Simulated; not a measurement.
# Relaxation around In on the Si site in SiO₂

In on the Si site in SiO₂, a crystal with space group P3₁21: charge state +1, in a supercell of 72 atoms. The atoms were relaxed with r²SCAN.

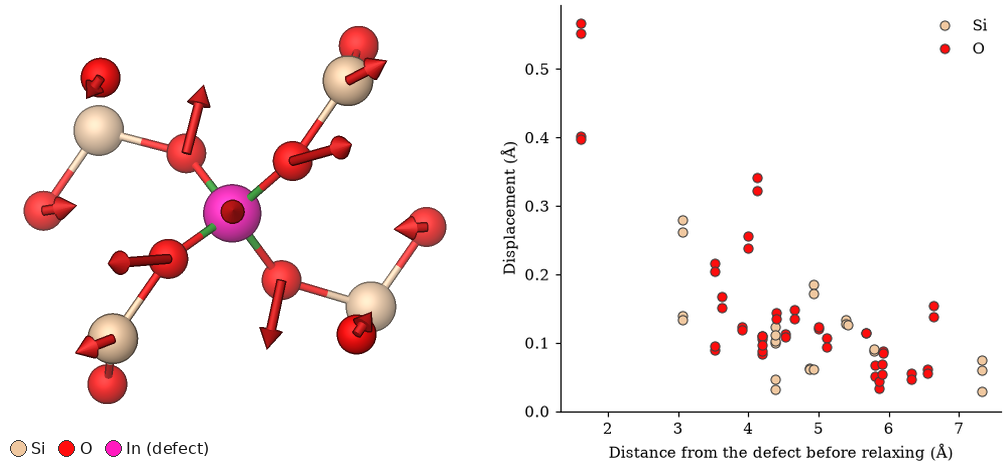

Left: the surroundings of the defect before relaxing, with arrows 3 times as long as the displacements. Right: how far each other atom moves.

The nearest neighbours of the In atom are four O. Their distance from it grows from 1.61 to 2.00 Å on average. In itself leaves the site's centre by 0.22 Å. The largest displacement of another atom is 0.57 Å; beyond 4.9 Å, half the shortest distance between a defect and its periodic image, no atom moves by more than 0.18 Å.

The run (relaxation of atoms, r2SCAN, InSi23O48, 72 atoms, charge +1, k-mesh 1×1×1, cutoff 500 eV) took 5.4 min on 4 threads of Intel Xeon Platinum 8375C at 2.90GHz (Ice Lake), shared host.
